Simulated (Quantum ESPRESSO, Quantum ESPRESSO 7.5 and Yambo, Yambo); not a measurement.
**Quasiparticle gap of WS2 (2H monolayer) in Yambo**

Aim: the G0W0 gap of WS2 (2H monolayer) on PBE, step by step.

Main program and level: Quantum ESPRESSO 7.5 and Yambo 5.3.0; PBE and many-body steps on it, plane waves.

**Experimental background.**

- Gap 2.036 eV: optical gap, bright A exciton emission at K from PL (not the quasiparticle gap); photoluminescence, Voigt fit; 4 K; monolayer (exfoliated n-type monolayer on about 90 nm BN slab, uncoupled from the dots) on thick BN on InGaN quantum dots (“Interfacial bound exciton state in a hybrid structure of monolayer WS2 and InGaN quantum dots”, 2018, arxiv:1805.00795).

- Gap 2.27 eV: quasiparticle gap, capped by bilayer graphene, n=1 energy plus inferred exciton binding energy; reflectance contrast spectroscopy with empirical scaling; 70 K; monolayer (exfoliated monolayer covered with bilayer graphene) on fused silica (“Coulomb engineering of the bandgap and excitons in two-dimensional materials”, 2017, pmc:5418602).

- Gap 2.72 eV: quasiparticle gap from STS in WS2 area away from isolated Mo atoms; STS; 87 K; monolayer on graphite (“Microscopic basis for the band engineering of Mo1−xWxS2-based heterojunction”, 2015, pmc:4595798).

- Gap 2.14 eV: transport (quasiparticle) gap of monolayer from electron and hole threshold voltage difference; ionic liquid gated FET transport; 240 K; monolayer (exfoliated monolayer on SiO2/Si covered by DEME-TFSI ionic liquid) (“Mono- and Bilayer WS2 Light-Emitting Transistors”, 2014, arxiv:1403.7551).

- Gap 1.99 eV: optical (excitonic) direct gap at K from PL maximum, upper end of the range 1.94-1.99 eV across the island; photoluminescence, 488 nm; 300 K; monolayer (large triangular island from sulfurised WO3 film; position dependent) on SiO2/Si (“Extraordinary room-temperature photoluminescence in WS2 monolayers”, 2012, arxiv:1208.1325).

This is a selection; 30 further reports are not listed.

This is a report of a sequence of runs, with most program output left out.

### Step 1. Set-up

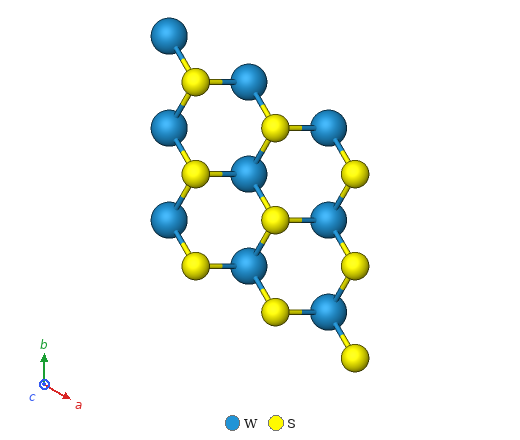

Start, viewed from above; tungsten blue, sulfur yellow. 3×3×1 cells are drawn.

The cell holds 3 atoms: 1 W and 2 S. Cell: a = 3.187 Å, b = 3.187 Å, c = 16.000 Å, α = 90.0°, β = 90.0°, γ = 120.0°. Vacuum lies along c.

The structure was relaxed with PBE. The runs that relaxed it are not among those shown. Spin-orbit coupling is left out unless a step names it.

### Step 2. Ground state

This step: Quantum ESPRESSO 7.5; DFT, PBE, plane waves, norm-conserving pseudopotentials.

The ground-state density comes first.

pw.in reads:

```
&control
  calculation = 'scf'
  prefix = 'x'
  outdir = 'o'
  pseudo_dir = 'pseudo'
/
&system
  ibrav = 0
  nat = 3
  ntyp = 2
  ecutwfc = 62.0
  nbnd = 18
  force_symmorphic = .true.
/
&electrons
  conv_thr = 1e-10
  electron_maxstep = 80
  mixing_beta = 0.5
/
ATOMIC_SPECIES
  W 183.84 W.upf
  S 32.06 S.upf
CELL_PARAMETERS angstrom
  3.1869316859 0.0000000000 0.0000000000
  -1.5934658430 2.7599638001 0.0000000000
  0.0000000000 0.0000000000 16.0000000000
ATOMIC_POSITIONS crystal
  W 0.3333333333 0.6666666667 0.5000000000
  S 0.6666666667 0.3333333333 0.5982131477
  S 0.6666666667 0.3333333333 0.4017868523
K_POINTS automatic
  12 12 1 0 0 0
```

Command:

```console
OMP_NUM_THREADS=1 mpirun -n 8 pw.x -nk 8 -in pw.in > pw.out
```

Run time: 10 s. Hardware: 8 MPI ranks of Arm Neoverse V2, shared host; peak memory 0.71 GiB; 79 s of CPU time.

This step gave:

- total energy: -2667.1884 eV
- gap: 1.811 eV
- k of the valence top: 0.3333, 0.3333, 0
- k of the conduction bottom: 0.3333, 0.3333, 0
- least direct gap: 1.811 eV

The gap is direct, at (0.333, 0.333, 0.000).

### Step 3. Bands along the symmetry lines

The cheap functional maps the bands first; the places of the edges decide which points the dearer methods must see.

pw.in reads:

```
&control
  calculation = 'bands'
  prefix = 'x'
  outdir = 'o'
  pseudo_dir = 'pseudo'
/
&system
  ibrav = 0
  nat = 3
  ntyp = 2
  ecutwfc = 62.0
  nbnd = 19
  force_symmorphic = .true.
/
&electrons
  conv_thr = 1e-9
  electron_maxstep = 80
  diago_full_acc = .true.
  diago_thr_init = 5e-6
/
ATOMIC_SPECIES
  W 183.84 W.upf
  S 32.06 S.upf
CELL_PARAMETERS angstrom
  3.1869316859 0.0000000000 0.0000000000
  -1.5934658430 2.7599638001 0.0000000000
  0.0000000000 0.0000000000 16.0000000000
ATOMIC_POSITIONS crystal
  W 0.3333333333 0.6666666667 0.5000000000
  S 0.6666666667 0.3333333333 0.5982131477
  S 0.6666666667 0.3333333333 0.4017868523
K_POINTS crystal
  25
  0.00000000 0.00000000 0.00000000 1
  0.06250000 0.00000000 0.00000000 1
  0.12500000 0.00000000 0.00000000 1
  0.18750000 0.00000000 0.00000000 1
  0.25000000 0.00000000 0.00000000 1
  0.31250000 0.00000000 0.00000000 1
  0.37500000 0.00000000 0.00000000 1
  0.43750000 0.00000000 0.00000000 1
  0.50000000 0.00000000 0.00000000 1
  0.47916667 0.04166667 0.00000000 1
  0.45833333 0.08333333 0.00000000 1
  0.43750000 0.12500000 0.00000000 1
  0.41666666 0.16666666 0.00000000 1
  0.39583333 0.20833333 0.00000000 1
  0.37500000 0.25000000 0.00000000 1
  0.35416666 0.29166666 0.00000000 1
  0.33333333 0.33333333 0.00000000 1
  0.29166666 0.29166666 0.00000000 1
  0.25000000 0.25000000 0.00000000 1
  0.20833333 0.20833333 0.00000000 1
  0.16666666 0.16666666 0.00000000 1
  0.12500000 0.12500000 0.00000000 1
  0.08333333 0.08333333 0.00000000 1
  0.04166667 0.04166667 0.00000000 1
  0.00000000 0.00000000 0.00000000 1
```

The job ended after 4.2 s (8 MPI ranks; peak memory 0.62 GiB; 32 s of CPU time).

This step gave:

* gap: 1.811 eV
* k of the valence top: 0.3333, 0.3333, 0
* k of the conduction bottom: 0.3333, 0.3333, 0
* least direct gap: 1.811 eV

The gap is 1.811 eV, as in the run before at this level.

The electronic bands at the labelled points (eV, zero at the top of the highest filled band):

```csv
point,band 10,band 11,band 12,band 13,band 14,band 15,band 16,band 17
Γ,-2.10,-1.62,-1.62,-0.04,2.87,2.87,3.02,3.02
M,-3.39,-2.12,-1.28,-0.92,2.84,3.28,4.03,4.69
K,-3.88,-3.23,-2.37,0.00,1.81,3.33,4.01,5.49
Γ,-2.10,-1.62,-1.62,-0.04,2.87,2.87,3.02,3.02
```

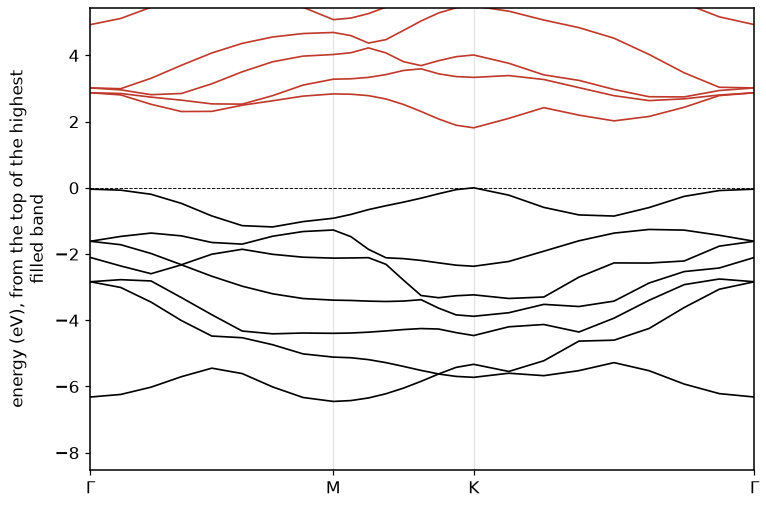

Electronic bands along the path; lines of filled and empty bands in two colours.

### Step 4. Empty states on the mesh, 6×6×1 mesh, 79 bands

The sums over transitions need many empty states on a uniform mesh; this step solves for them.

pw.in reads:

```
&control
  calculation = 'nscf'
  prefix = 'x'
  outdir = 'o'
  pseudo_dir = 'pseudo'
/
&system
  ibrav = 0
  nat = 3
  ntyp = 2
  ecutwfc = 62.0
  nbnd = 79
  force_symmorphic = .true.
/
&electrons
  conv_thr = 1e-9
  electron_maxstep = 80
  diago_full_acc = .true.
  diago_thr_init = 5e-6
/
ATOMIC_SPECIES
  W 183.84 W.upf
  S 32.06 S.upf
CELL_PARAMETERS angstrom
  3.1869316859 0.0000000000 0.0000000000
  -1.5934658430 2.7599638001 0.0000000000
  0.0000000000 0.0000000000 16.0000000000
ATOMIC_POSITIONS crystal
  W 0.3333333333 0.6666666667 0.5000000000
  S 0.6666666667 0.3333333333 0.5982131477
  S 0.6666666667 0.3333333333 0.4017868523
K_POINTS automatic
  6 6 1 0 0 0
```

Command:

```console
OMP_NUM_THREADS=1 mpirun -n 8 pw.x -nk 4 -in pw.in > pw.out
```

Run time: 6.2 s. Hardware: 8 MPI ranks; peak memory 0.62 GiB.

Numbers from this step:

```yaml
gap: 1.811 eV
k_of_the_valence_top: 0.3333, 0.3333, 0
k_of_the_conduction_bottom: 0.3333, 0.3333, 0
least_direct_gap: 1.811 eV
k_points_computed: 7
lowest_point_of_the_top_converged_band_above_the_valence_top: 32.10 eV
```

On this mesh the gap is 1.811 eV.

### Step 5. Conversion and set-up

This step: Yambo 5.3.0; conversion and set-up on PBE, plane waves, norm-conserving pseudopotentials.

The states are converted to the many-body program's format and the q mesh is built.

Command:

```console
(cd o/x.save; p2y > p2y.log; mv SAVE ../..); yambo > setup.log
```

### Step 6. Screening and self-energy, 6×6×1 mesh, 79 bands, screening to 108.8 eV

G0W0 replaces the xc potential by the self-energy, built once from these orbitals. Only a window of levels is corrected, while the sums run over the empty bands that the input names.

This step: G0W0 on PBE, plane waves, norm-conserving pseudopotentials.

gw1.in reads:

```
HF_and_locXC
gw0
dyson
ppa
em1d
rim_cut
rim_w
RandQpts= 3000000
RandGvec= 100 RL
CUTGeo= "slab z"
RandGvecW= 9 RL
EXXRLvcs= 62 Ry
VXCRLvcs= 248 Ry
Chimod= "HARTREE"
% BndsRnXp
 1 | 79 |
%
NGsBlkXp= 8 Ry
% LongDrXp
 1 | 1 | 0 |
%
% GbndRnge
 1 | 79 |
%
DysSolver= "n"
ExtendOut
PPAPntXp= 27.21138 eV
% QPkrange
 7 | 7 | 12 | 15 |
 1 | 1 | 12 | 15 |
%
```

Command:

```console
OMP_NUM_THREADS=2 mpirun -n 4 yambo -F gw1.in -J gw1 -C gw1 > gw1.log
```

Numbers from this step:

| Quantity | Value |
| --- | --- |
| G0W0 gap on the points computed | 2.857 eV |
| starting gap on the mesh | 1.811 eV |
| k of the valence top | 0.3333, 0.3333, 0 |
| k of the conduction bottom | 0.3333, 0.3333, 0 |
| least direct G0W0 gap on the computed points | 2.857 eV |
| Z at the valence top | 0.7547 |
| Z at the conduction bottom | 0.7537 |

The gap on the mesh goes from 1.81 eV to 2.86 eV, a correction of +1.05 eV.

Limits: finite bands, cutoff and mesh; no spin-orbit coupling. v1 is the top filled band, c1 the lowest empty one. Levels before and after the correction, in eV, zero at the valence-band top of each column:

```csv
,conduction bottom,valence top
Kohn-Sham,1.81,0.00
G0W0,2.86,0.00
```

```csv
,level,energy (eV)
Kohn-Sham,(0.333 0.333 0) v2,-2.370
Kohn-Sham,(0.333 0.333 0) v1,0.000
Kohn-Sham,(0.333 0.333 0) c1,1.811
Kohn-Sham,(0.333 0.333 0) c2,3.334
G0W0,(0.333 0.333 0) v2,-2.950
G0W0,(0.333 0.333 0) v1,0.000
G0W0,(0.333 0.333 0) c1,2.857
G0W0,(0.333 0.333 0) c2,4.292
```

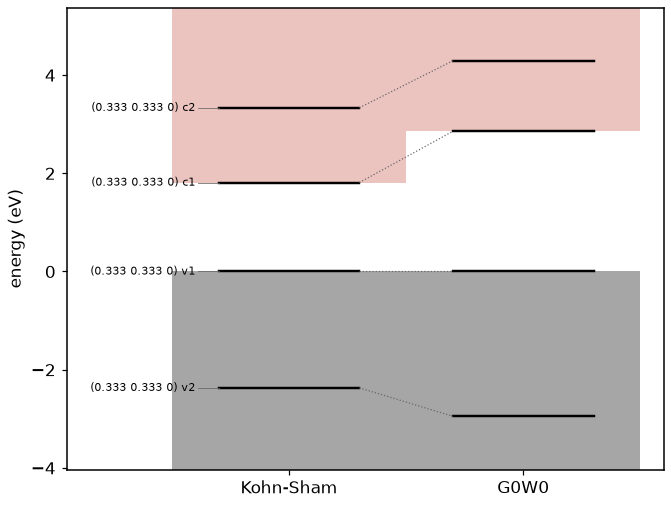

Levels before and after the correction. Shaded: valence and conduction bands.

### Step 7. Where the time went

Times are wall times on the hardware named with each run, good to a factor of about two.

```csv
step,time,memory (GiB)
ground state,10 s,0.71
bands along the symmetry lines,4.2 s,0.62
empty states on the mesh,6.2 s,0.62
```

### Step 8. Outcome

* PBE gap: 1.81 eV, direct
* G0W0 gap on the mesh: 2.86 eV
* GW settings: 6×6×1 mesh, 79 bands, screening to 108.8 eV, Godby-Needs plasmon pole
* known limits: not at the basis limit; no spin-orbit coupling

What this shows: G0W0 moves the gap on the mesh from 1.81 eV to 2.86 eV (+1.05 eV), with Z of 0.75 and 0.75 at the edges. Only 2 of the mesh's irreducible points were corrected, so a valley elsewhere could overtake. The dearest step here is «screening and self-energy». Against experiment, by G0W0@PBE: the direct gap of 2.86 eV lies +0.82 eV from the measured 2.036 eV (exciton, 4 K, on thick BN on InGaN quantum dots, 2018); the gap of 2.86 eV lies +0.59 eV from the measured 2.27 eV (electronic, 70 K, on fused silica, 2017); the gap of 2.86 eV lies +0.14 eV from the measured 2.72 eV (electronic, 87 K, on graphite, 2015); the gap of 2.86 eV lies +0.72 eV from the measured 2.14 eV (transport, 240 K, 2014); the direct gap of 2.86 eV lies +0.87 eV from the measured 1.99 eV (exciton, 300 K, on SiO2/Si, 2012). An exciton line or allowed optical edge lies below the quasiparticle gap by the binding energy; a forbidden edge can push the onset above it. The computed sheet is free-standing; a substrate or cover screens it further and lowers both gap and binding, while the exciton line moves little. The calculation has static nuclei and no excitons; a measured gap holds zero-point and thermal motion, which mostly lowers it. A miss this large is more than these effects usually give: the weak screening of a free sheet binds excitons tightly, and optical edges lie far under the quasiparticle gap. With atoms this heavy the missing spin-orbit coupling can matter too. Bands and cutoff are finite, so the gap is not at the basis limit. The miss can reach some tenths of an eV and take either sign; the mesh is an error of its own. In the G0W0 run levels were corrected at 2 k points alone, so a gap called «on the mesh» is the least over those, and an edge elsewhere would be missed.

[Paths, hosts, dates, memory and timing lines, banners, echoed tables and standing remarks are left out of the program output.]

[Logs are printed without paths, hosts, clocks, repeated set-up lines and the standing remarks that a program may print on its own settings, such as how far it seeks lower states.]

[Runs of the session that timed out or met a known fault of the program may be left out.]

[Hosts, paths, dates, database ids (printed as entryN), source tags and the programs' standing remarks are cut or masked in the printed files.]
